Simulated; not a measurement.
# MgTiMnO4: parallel and opposed starts, part 2 of 3

Does MgTiMnO4 prefer parallel or opposed moments?

Plane-wave spin-polarised DFT; first run at PBEsol with U = 5.2 eV on Mn d and U = 3.9 eV on Ti d; each input names its own settings.

So far, largest site moment (μB): step 2 (start 1: ferro ++) 4.04.

## 3. Order 2, typed as ferri +−

Level of this step: PBEsol with U = 3.9 eV on Ti d and U = 5.2 eV on Mn d; plane-wave spin-polarised DFT, collinear, default PAW files, self-consistent single point.

Opposed moments come next; the k mesh has the same density, so that energies compare.

The shells start from the occupation matrices of the lowest run so far, in the hope that the orders share one orbital state.

input.yaml reads:

```yaml
crystal:
  lattice:
    - [5.5275376132, -1.750623382, 0.0]
    - [5.5275376132, 1.750623382, 0.0]
    - [-1.69947834, 0.0, 4.734617032]
  atoms:
    - { symbol: Mg, position: [0.61846779, 0.61846779, 0.37204442] }
    - { symbol: Ti, position: [0.26065716, 0.26065716, 0.88677178], spin: 1.0 }
    - { symbol: Mn, position: [0.98380291, 0.98380291, 0.83738565], spin: -4.5 }
    - { symbol: O, position: [0.09122331, 0.09122331, 0.5819652] }
    - { symbol: O, position: [0.19659959, 0.19659959, 0.16828637] }
    - { symbol: O, position: [0.45202304, 0.45202304, 0.0373139] }
    - { symbol: O, position: [0.77817875, 0.77817875, 0.73528068] }
magnetization:
  spin_polarized: true
kpoints:
  mp_grid: { grid: [8, 8, 6] }
hamiltonian:
  xc: pbesol
  hubbard:
    occupation_matrices:
      a1_more:
        matrix:
          - [0.2153, 0.009, 0.0, 0.02, 0.0]
          - [0.009, 0.2962, 0.0, -0.0097, 0.0]
          - [0.0, 0.0, 0.1831, 0.0, 0.0428]
          - [0.02, -0.0097, 0.0, 0.2636, 0.0]
          - [0.0, 0.0, 0.0428, 0.0, 0.1702]
      a1_less:
        matrix:
          - [0.2057, 0.0108, 0.0, 0.0178, 0.0]
          - [0.0108, 0.2929, 0.0, -0.0103, 0.0]
          - [0.0, 0.0, 0.1783, 0.0, 0.0464]
          - [0.0178, -0.0103, 0.0, 0.2627, 0.0]
          - [0.0, 0.0, 0.0464, 0.0, 0.1652]
      a2_more:
        matrix:
          - [0.9945, 0.0014, 0.0, 0.0011, 0.0]
          - [0.0014, 0.9908, 0.0, -0.0045, 0.0]
          - [0.0, 0.0, 0.9935, 0.0, -0.0017]
          - [0.0011, -0.0045, 0.0, 0.9928, 0.0]
          - [0.0, 0.0, -0.0017, 0.0, 0.9971]
      a2_less:
        matrix:
          - [0.0312, 0.0054, 0.0, -0.0018, 0.0]
          - [0.0054, 0.077, 0.0, -0.0054, 0.0]
          - [0.0, 0.0, 0.0483, 0.0, 0.0224]
          - [-0.0018, -0.0054, 0.0, 0.0837, 0.0]
          - [0.0, 0.0, 0.0224, 0.0, 0.0444]
    sites:
      - { site: 1, l: d, u_eff: 3.9, starting_ns: [{ spin: up, occupation_matrix: a1_more }, { spin: down, occupation_matrix: a1_less }] }
      - { site: 2, l: d, u_eff: 5.2, starting_ns: [{ spin: up, occupation_matrix: a2_less }, { spin: down, occupation_matrix: a2_more }] }
    projectors: ortho-atomic
scf:
  occupations: { method: fermi_dirac, width: 0.1 }
  lower_state_search: "off"
checkpoint:
  write: ground.run
  compress: false
  write_wavefunctions: false
  write_every: 100000
output:
  write_density: true
  write_potential: true
  elf: true
  volumetric_format: npy
```

Started as:

```console
$ dft run input.yaml --threads 4 --pin off --max-ram 8192MiB --backend cpu --events-out ev --progress --plain --runs-dir out
```

Numbers of over 12 decimals in the logs are rounded to 6 here.

The log of the run:

```text
[...]
Crystal: 7 atoms, lattice volume = 91.630 Å³
Basis set: ecut = 420 eV, 1803 PW (Γ)
Bands: 41, of which v1, the nominal top of the filled ones, is band 31 counted from 1 (30 counted from 0)
Symmetry: 2 space group operations
[...]
k-points: 114 of 384 (time reversal used)
[...]
Starting moments: Σ|m| = 5.5 μB on 2 of 7 sites
[...]
SCF iter   1: F=—  HF=-10502.830918 eV  |F-HF|=—  |Δ(HF+E_count)|=         —  Δρ=7.20e-2 (↑6.33e-2 ↓7.20e-2)  dr2=1.33e1  dr2_m=8.29e-1  M=-5.000 μB ∫|m|=5.157 μB  β_m=0.30  ethr=3.10e-3  ⟨swp⟩=6.0  Hψ=34253  notcnv=0
[...]
SCF iter  15: F=-10500.353554 eV  HF=-10500.353554 eV  |F-HF|=4.56e-8  |Δ(HF+E_count)|=   5.59e-8  Δρ=5.17e-6 (↑4.23e-6 ↓5.17e-6)  dr2=5.04e-8  dr2_m=1.27e-8  M=-5.000 μB ∫|m|=5.024 μB  ethr=1.64e-10  ⟨swp⟩=8.4  Hψ=30818  notcnv=0
SCF 1 converged in 15 iterations: F = -10500.353554 eV  dr2 = 5.04e-8
[...]
SCF converged after 15 iterations
Magnetization: -5.0000 μB (28.0000 up, 33.0000 down)
Absolute magnetization: 5.0247 μB (∫|ρ↑−ρ↓|, with the PAW one-centre terms)
[...]
Per-site moments (μB) at R_I (Å): [(-0.00158566, 0.838054), (-0.014089, 0.736115), (-4.039543, 0.834445), (-0.015770, 0.816597), (-0.023422, 0.736115), (-0.050303, 0.821547), (-0.020381, 0.802276)]
Free energy (F): -10500.353554 eV
[...]
Internal energy: -10500.353553 eV  (E = F + TS)
E sigma→0 (E₀):  -10500.353553 eV
Entropy (-TS):   -0.000001 eV (-0.000 meV/atom)
Fermi energy:    8.256842 eV
[...]
--- Specified on-site occupations, and those of the state reported ---
  electrons in the specified blocks: 7.4865 specified, 7.4866 found
  site 1 (l=d) ↓: largest change of an orbital's occupation 0.0105; electrons 1.1048 specified, 1.1284 found; spectral distance 0.0124
  site 1 (l=d) ↑: largest change of an orbital's occupation 0.0105; electrons 1.1284 specified, 1.1048 found; spectral distance 0.0124
[...]
--- Band table (eV; the first three rows and the last of 228) ---
  k-point 0 ↑: bands = [... 27 lower, 5.4823, 9.6692, 9.9692, 10.5481, 11.5709, 11.7897, 11.8082, 12.5620, ... 6 higher]
  k-point 1 ↑: bands = [... 27 lower, 5.4339, 9.8838, 9.9843, 10.5971, 11.5947, 11.7862, 11.8069, 12.5564, ... 6 higher]
  k-point 2 ↑: bands = [... 27 lower, 5.3857, 10.0150, 10.2204, 10.8776, 11.6701, 11.7435, 11.8615, 12.5442, ... 6 higher]
  k-point 113 ↓: bands = [... 27 lower, 4.7730, 5.3656, 5.5489, 5.8940, 6.4148, 6.5270, 10.0084, 10.3166, ... 6 higher]
Occupation matrices written to <dir>
```

The job ended after 42 s (4 threads of Arm Neoverse V1, shared host; peak memory 0.95 GiB; 2.6 min of CPU time).

Site moment by atom:

```csv
atom,site moment (μB)
Mg1,0.00
Ti2,-0.01
Mn3,-4.04
O4,-0.02
O5,-0.02
O6,-0.05
O7,-0.02
```

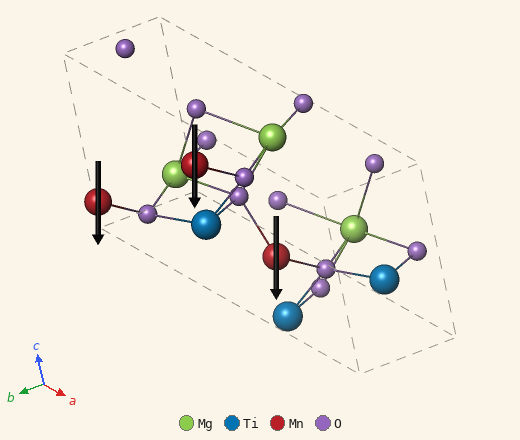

Site moment as arrows, the longest 4.04 μB. Up and down stand for the sign. Arrows give size and sign along the axis of quantisation, drawn up and down the page. Bonds to atoms that aren't drawn are left out. Some periodic images of atoms are drawn too.

The run ends ferromagnetic, with moments up to 4.04 μB; some typed moments fell under 0.15 μB.

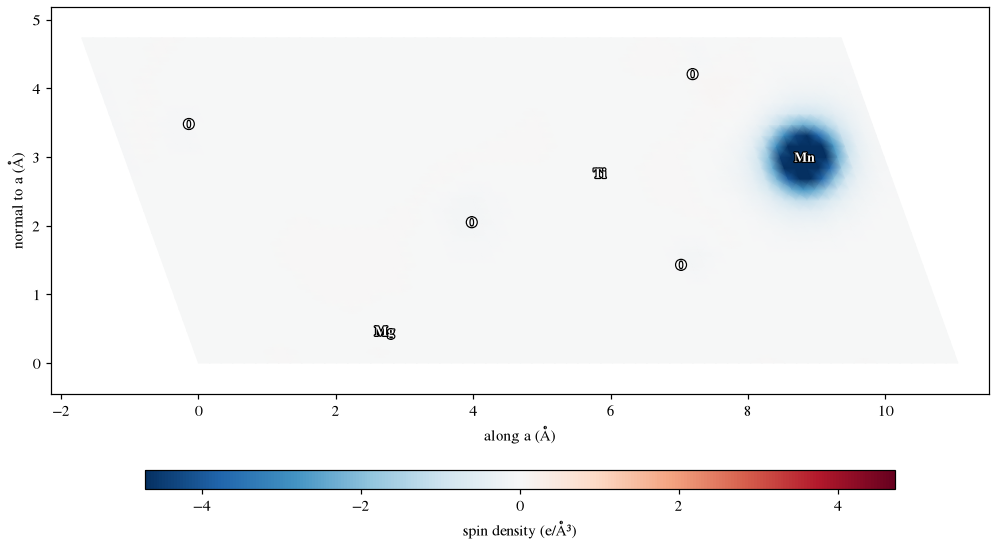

Spin density in the ac plane of the conventional cell at fractional y = 0.000, with atoms of Mg and Ti and Mn and O within 0.2 Å of it. The map starts off the cell's origin, so that atoms lie inside it.

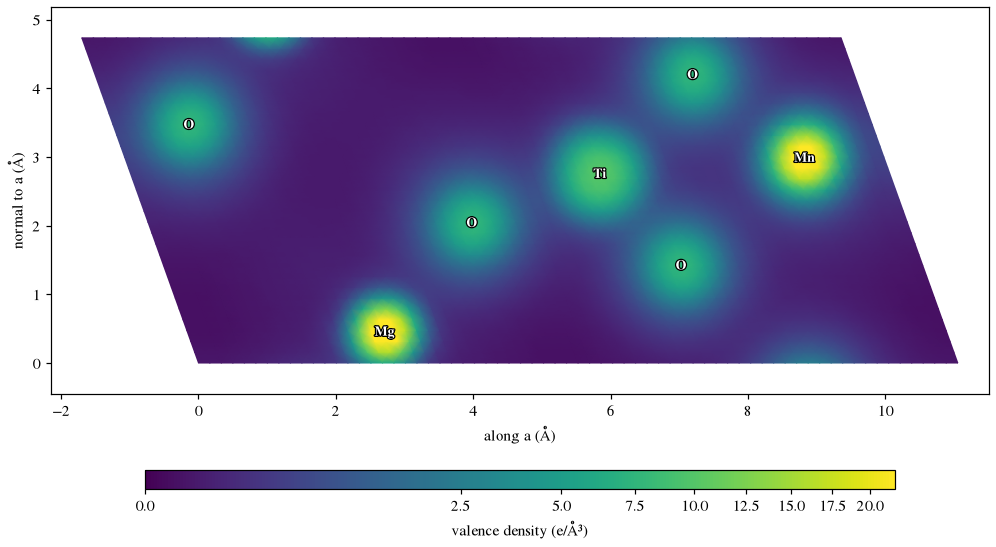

Valence density in the ac plane of the conventional cell at fractional y = 0.000, with atoms of Mg and Ti and Mn and O within 0.2 Å of it. It is the smooth field of the valence electrons, not physical close to the nuclei. The map starts off the cell's origin, so that atoms lie inside it. The colour scale is stretched toward low values.

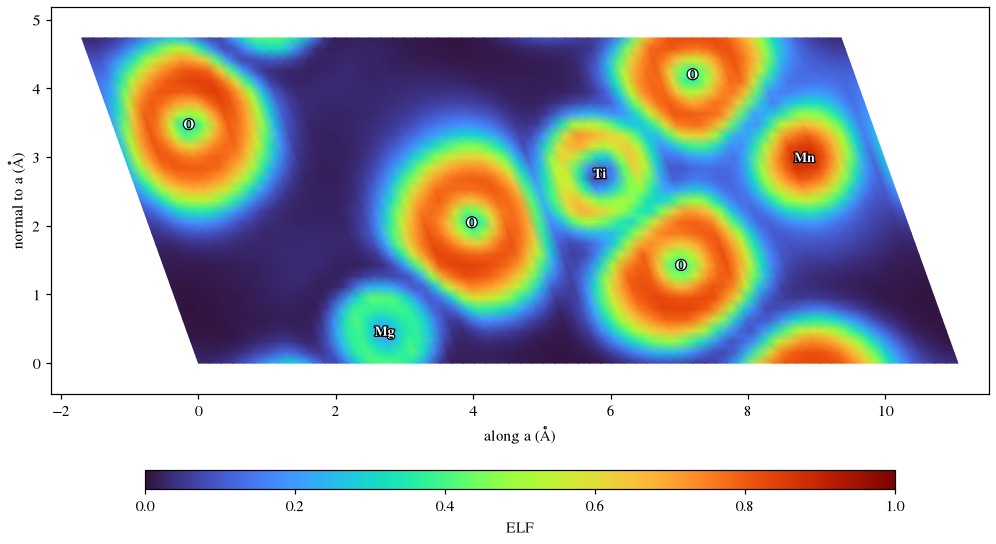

ELF in the ac plane of the conventional cell at fractional y = 0.000, with atoms of Mg and Ti and Mn and O within 0.2 Å of it. It is the smooth field of the valence electrons, not physical close to the nuclei. The map starts off the cell's origin, so that atoms lie inside it.

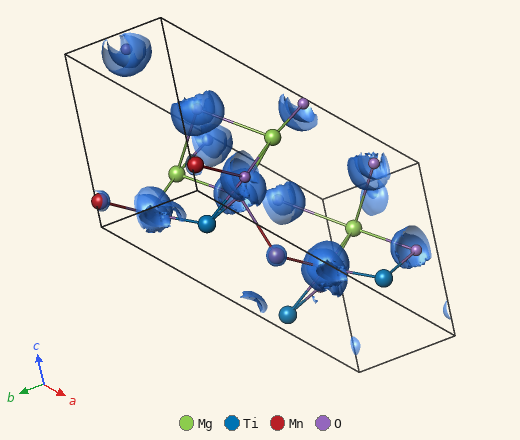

Surface of ELF = 0.8. Bonds to atoms that aren't drawn are left out.

## 4. Start 3: antiferro q=(1/2,1/2,0) +−+−

Wavevectors q are in fractions of the reciprocal vectors of the first cell as typed.

The shells start from the occupation matrices of the lowest run so far, in the hope that the orders share one orbital state.

This order needs a doubled cell of 14 atoms.

input.yaml reads:

```yaml
crystal:
  lattice:
    - [11.0550752264, -3.501246764, 0.0]
    - [11.0550752264, 0.0, 0.0]
    - [-1.69947834, 0.0, 4.734617032]
  atoms:
    - { symbol: Mg, position: [0.0, 0.61846779, 0.37204442] }
    - { symbol: Mg, position: [0.5, 0.61846779, 0.37204442] }
    - { symbol: Ti, position: [0.0, 0.26065716, 0.88677178], spin: 1.0 }
    - { symbol: Ti, position: [0.5, 0.26065716, 0.88677178], spin: -1.0 }
    - { symbol: Mn, position: [0.0, 0.98380291, 0.83738565], spin: 4.5 }
    - { symbol: Mn, position: [0.5, 0.98380291, 0.83738565], spin: -4.5 }
    - { symbol: O, position: [0.0, 0.09122331, 0.5819652] }
    - { symbol: O, position: [0.5, 0.09122331, 0.5819652] }
    - { symbol: O, position: [0.0, 0.19659959, 0.16828637] }
    - { symbol: O, position: [0.5, 0.19659959, 0.16828637] }
    - { symbol: O, position: [0.0, 0.45202304, 0.0373139] }
    - { symbol: O, position: [0.5, 0.45202304, 0.0373139] }
    - { symbol: O, position: [0.0, 0.77817875, 0.73528068] }
    - { symbol: O, position: [0.5, 0.77817875, 0.73528068] }
magnetization:
  spin_polarized: true
kpoints:
  mp_grid: { grid: [4, 8, 6] }
hamiltonian:
  xc: pbesol
  hubbard:
    occupation_matrices:
      a1_more:
        matrix:
          - [0.2153, 0.009, 0.0, 0.02, 0.0]
          - [0.009, 0.2962, 0.0, -0.0097, 0.0]
          - [0.0, 0.0, 0.1831, 0.0, 0.0428]
          - [0.02, -0.0097, 0.0, 0.2636, 0.0]
          - [0.0, 0.0, 0.0428, 0.0, 0.1702]
      a1_less:
        matrix:
          - [0.2057, 0.0108, 0.0, 0.0178, 0.0]
          - [0.0108, 0.2929, 0.0, -0.0103, 0.0]
          - [0.0, 0.0, 0.1783, 0.0, 0.0464]
          - [0.0178, -0.0103, 0.0, 0.2627, 0.0]
          - [0.0, 0.0, 0.0464, 0.0, 0.1652]
      a2_more:
        matrix:
          - [0.9945, 0.0014, 0.0, 0.0011, 0.0]
          - [0.0014, 0.9908, 0.0, -0.0045, 0.0]
          - [0.0, 0.0, 0.9935, 0.0, -0.0017]
          - [0.0011, -0.0045, 0.0, 0.9928, 0.0]
          - [0.0, 0.0, -0.0017, 0.0, 0.9971]
      a2_less:
        matrix:
          - [0.0312, 0.0054, 0.0, -0.0018, 0.0]
          - [0.0054, 0.077, 0.0, -0.0054, 0.0]
          - [0.0, 0.0, 0.0483, 0.0, 0.0224]
          - [-0.0018, -0.0054, 0.0, 0.0837, 0.0]
          - [0.0, 0.0, 0.0224, 0.0, 0.0444]
    sites:
      - { site: 2, l: d, u_eff: 3.9, starting_ns: [{ spin: up, occupation_matrix: a1_more }, { spin: down, occupation_matrix: a1_less }] }
      - { site: 3, l: d, u_eff: 3.9, starting_ns: [{ spin: up, occupation_matrix: a1_less }, { spin: down, occupation_matrix: a1_more }] }
      - { site: 4, l: d, u_eff: 5.2, starting_ns: [{ spin: up, occupation_matrix: a2_more }, { spin: down, occupation_matrix: a2_less }] }
      - { site: 5, l: d, u_eff: 5.2, starting_ns: [{ spin: up, occupation_matrix: a2_less }, { spin: down, occupation_matrix: a2_more }] }
    projectors: ortho-atomic
scf:
  occupations: { method: fermi_dirac, width: 0.1 }
  lower_state_search: "off"
checkpoint:
  write: ground.run
  compress: false
  write_wavefunctions: false
  write_every: 100000
```

The log of the run:

```text
[...]
Free energy (F): -21000.707937 eV
[...]
Internal energy: -21000.707937 eV  (E = F + TS)
E sigma→0 (E₀):  -21000.707937 eV
Entropy (-TS):   -0.000001 eV (-0.000 meV/atom)
Fermi energy:    8.243779 eV
[...]
--- Specified on-site occupations, and those of the state reported ---
  electrons in the specified blocks: 14.9730 specified, 14.9737 found
[...]
Occupation matrices written to <dir>
[key lines of the parts left out:]
SCF converged after 16 iterations
Magnetization: 0.0000 μB (61.0000 up, 61.0000 down)
```

It took 52 s on 4 threads; peak memory 1.6 GiB; 3.4 min of CPU time.

Site moment by atom:

```csv
atom,site moment (μB)
Mg1,0.00
Mg2,0.00
Ti3,0.00
Ti4,0.00
Mn5,4.04
Mn6,-4.04
O7,0.01
O8,-0.01
O9,0.02
O10,-0.02
O11,-0.05
O12,0.05
O13,0.02
O14,-0.02
```

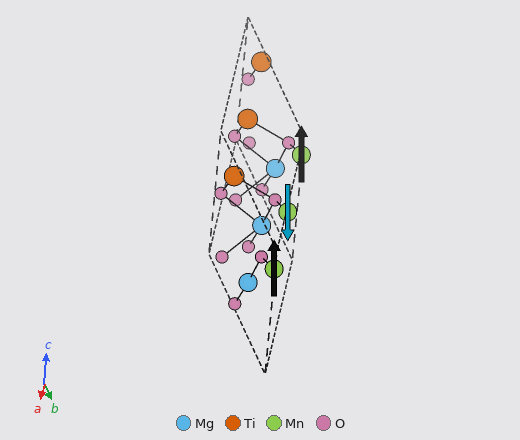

Site moment as arrows, the longest 4.04 μB. Up and down stand for the sign. Arrows give size and sign along the axis of quantisation, drawn up and down the page. The two directions have two colours. Bonds to atoms that aren't drawn are left out. Some periodic images of atoms are drawn too.

The run ends antiferromagnetic, with moments up to 4.04 μB; some typed moments fell under 0.15 μB, 0.0593 meV an atom below the first run in free energy.

## 5. Run 4 (antiferro q=(0,1/2,1/2) +−+−)

The density is converged from the given moments; the state reached depends on that start.

The shells start from the occupation matrices of the lowest run so far, in the hope that the orders share one orbital state.

The cell is doubled to 14 atoms to hold this order.

This run holds the same structure in another cell (a 11.596 → 5.798 Å, b 11.055 → 11.596 Å, c 5.030 → 6.335 Å, α 109.7 → 48.7°, β 108.8 → 60.5°, γ 17.6 → 35.1°).

input.yaml reads:

```yaml
crystal:
  lattice:
    - [5.5275376132, -1.750623382, 0.0]
    - [11.0550752264, 3.501246764, 0.0]
    - [3.8280592732, 1.750623382, 4.734617032]
  atoms:
    - { symbol: Mg, position: [0.61846779, 0.123211685, 0.37204442] }
    - { symbol: Mg, position: [0.61846779, 0.623211685, 0.37204442] }
    - { symbol: Ti, position: [0.26065716, 0.68694269, 0.88677178], spin: 1.0 }
    - { symbol: Ti, position: [0.26065716, 0.18694269, 0.88677178], spin: -1.0 }
    - { symbol: Mn, position: [0.98380291, 0.07320863, 0.83738565], spin: 4.5 }
    - { symbol: Mn, position: [0.98380291, 0.57320863, 0.83738565], spin: -4.5 }
    - { symbol: O, position: [0.09122331, 0.754629055, 0.5819652] }
    - { symbol: O, position: [0.09122331, 0.254629055, 0.5819652] }
    - { symbol: O, position: [0.19659959, 0.01415661, 0.16828637] }
    - { symbol: O, position: [0.19659959, 0.51415661, 0.16828637] }
    - { symbol: O, position: [0.45202304, 0.20735457, 0.0373139] }
    - { symbol: O, position: [0.45202304, 0.70735457, 0.0373139] }
    - { symbol: O, position: [0.77817875, 0.021449035, 0.73528068] }
    - { symbol: O, position: [0.77817875, 0.521449035, 0.73528068] }
magnetization:
  spin_polarized: true
kpoints:
  mp_grid: { grid: [8, 5, 6] }
hamiltonian:
  xc: pbesol
  hubbard:
    occupation_matrices:
      a1_more:
        matrix:
          - [0.21, 0.0106, 0.0, 0.0184, 0.0]
          - [0.0106, 0.2953, 0.0, -0.0092, 0.0]
          - [0.0, 0.0, 0.1823, 0.0, 0.0436]
          - [0.0184, -0.0092, 0.0, 0.2621, 0.0]
          - [0.0, 0.0, 0.0436, 0.0, 0.1697]
      a1_less:
        matrix:
          - [0.2109, 0.0092, 0.0, 0.0193, 0.0]
          - [0.0092, 0.2939, 0.0, -0.0109, 0.0]
          - [0.0, 0.0, 0.1791, 0.0, 0.0456]
          - [0.0193, -0.0109, 0.0, 0.2642, 0.0]
          - [0.0, 0.0, 0.0456, 0.0, 0.1656]
      a2_more:
        matrix:
          - [0.9945, 0.0014, 0.0, 0.0011, 0.0]
          - [0.0014, 0.9908, 0.0, -0.0045, 0.0]
          - [0.0, 0.0, 0.9935, 0.0, -0.0017]
          - [0.0011, -0.0045, 0.0, 0.9928, 0.0]
          - [0.0, 0.0, -0.0017, 0.0, 0.9971]
      a2_less:
        matrix:
          - [0.0312, 0.0053, 0.0, -0.0018, 0.0]
          - [0.0053, 0.0771, 0.0, -0.0054, 0.0]
          - [0.0, 0.0, 0.0484, 0.0, 0.0225]
          - [-0.0018, -0.0054, 0.0, 0.0838, 0.0]
          - [0.0, 0.0, 0.0225, 0.0, 0.0444]
    sites:
      - { site: 2, l: d, u_eff: 3.9, starting_ns: [{ spin: up, occupation_matrix: a1_more }, { spin: down, occupation_matrix: a1_less }] }
      - { site: 3, l: d, u_eff: 3.9, starting_ns: [{ spin: up, occupation_matrix: a1_less }, { spin: down, occupation_matrix: a1_more }] }
      - { site: 4, l: d, u_eff: 5.2, starting_ns: [{ spin: up, occupation_matrix: a2_more }, { spin: down, occupation_matrix: a2_less }] }
      - { site: 5, l: d, u_eff: 5.2, starting_ns: [{ spin: up, occupation_matrix: a2_less }, { spin: down, occupation_matrix: a2_more }] }
    projectors: ortho-atomic
scf:
  occupations: { method: fermi_dirac, width: 0.1 }
  lower_state_search: "off"
checkpoint:
  write: ground.run
  compress: false
  write_wavefunctions: false
  write_every: 100000
```

The log of the run:

```text
[...]
Crystal: 14 atoms, lattice volume = 183.261 Å³
Basis set: ecut = 420 eV, 3595 PW (Γ)
Bands: 81, of which v1, the nominal top of the filled ones, is band 61 counted from 1 (60 counted from 0)
Symmetry: 1 space group operations
[...]
k-points: 122 of 240 (time reversal used)
[...]
Starting moments: Σ|m| = 11 μB on 4 of 14 sites
[...]
Free energy (F): -21000.751475 eV
[...]
Internal energy: -21000.751474 eV  (E = F + TS)
E sigma→0 (E₀):  -21000.751474 eV
Entropy (-TS):   -0.000001 eV (-0.000 meV/atom)
Fermi energy:    8.191263 eV
[...]
--- Specified on-site occupations, and those of the state reported ---
  electrons in the specified blocks: 14.9734 specified, 14.9820 found
[...]
Occupation matrices written to <dir>
[key lines of the parts left out:]
SCF converged after 16 iterations
Magnetization: 0.0000 μB (61.0000 up, 61.0000 down)
```

The job ended after 89 s (4 threads; peak memory 2.6 GiB).

The run ends antiferromagnetic, with moments up to 4.03 μB; some typed moments fell under 0.15 μB, 3.17 meV an atom below the first run in free energy.

(Part 2 of 3 ends here.)

[Logs and program files are shortened in this print: banners, set-up blocks, solver, clock and traceback lines can be left out without a mark of their own.]

[Logs are printed without paths, hosts, clocks, repeated set-up lines and the standing remarks that a program may print on its own settings, such as how far it seeks lower states.]

[Hosts, paths, dates, database ids (printed as entryN), source tags and the programs' standing remarks are cut or masked in the printed files.]

[Where a cell is said to come from a database of computed structures, the database is the Materials Project.]
